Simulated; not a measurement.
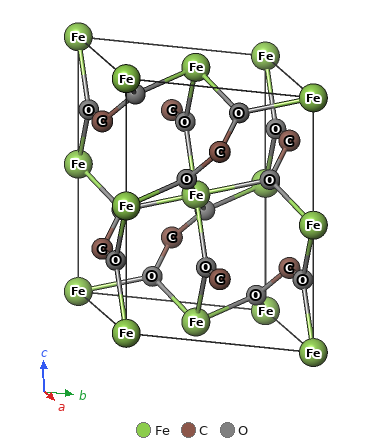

The image is a ball-and-stick drawing of a crystal, viewed slightly off an axis. The frame is the cell (the run's own, in a reduced setting); atoms at its boundary are shown with their periodic copies.

FeCO₃, a = 4.46 Å, b = 5.07 Å, c = 6.75 Å, α = 99.83°, β = 90.00°, γ = 90.00°.

Results below were computed with DFT, PAW plane waves, PBE+U; the settings were wavefunction cutoff 420 eV, k-points about 0.35 Å⁻¹ apart, Fermi-Dirac smearing of 0.1 eV, U_eff = 5.31 eV on Fe d, collinear spins.

Question: Where do the moments sit, and how are they aligned?

Answer: In the lowest state found: antiferromagnetic (within this cell). Site moments: 2 Fe +3.3 μB and 2 Fe −3.3 μB. The net spin moment of the whole cell is 0.0 μB.

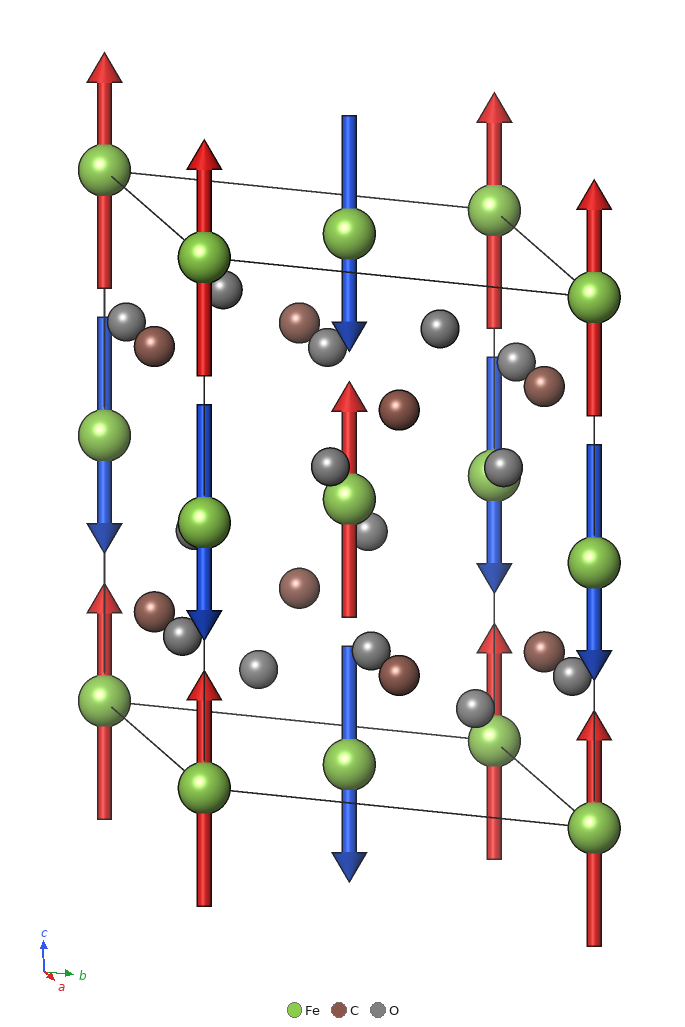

Arrows are the site magnetic moments above 0.25 μB (those induced on non-metal atoms are left out); longer means larger, and red and blue are up and down (without spin-orbit coupling the axis itself is arbitrary).

Provenance: a structure as deposited in the Crystallography Open Database, scaled to 98.1 % of the listed volume; not relaxed. An electronic-structure calculation with the program was run on it.

At this level of theory the cell isn't at rest (compressed, at 68 GPa), so its distances can differ from those at equilibrium, the more so the softer the solid, and its magnetic state may change on relaxation.

Run time: the run behind this (20 atoms in its input) took 46 s on 4 threads (processor not recorded). The program was a development build.
